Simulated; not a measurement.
# Structure of TlBi₂

TlBi₂ in the hexagonal space group P6/mmm, a = 5.613 Å and c = 3.365 Å. The picture shows the structure after relaxing cell and atoms with PBEsol.

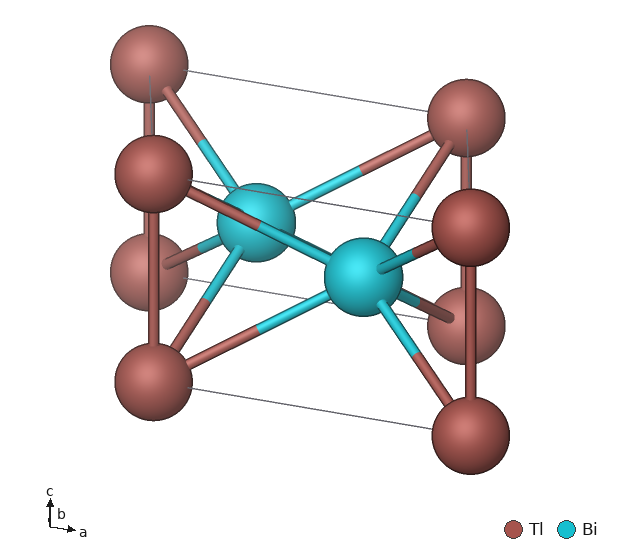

Each Tl has twelve Bi and two Tl neighbours, two at 3.36 Å and twelve at 3.65 Å. Around each Bi lie six Tl and five Bi, five at 3.24–3.36 Å and six at 3.65 Å.

With 1 formula unit in a cell of 91.8 Å³ the density is 11.26 g/cm³.

Measured cost: 21 s on 4 threads of Arm Neoverse V1, shared host (cell relaxation, PBEsol, TlBi2, 3 atoms, k-mesh 12×12×16, cutoff 420 eV).
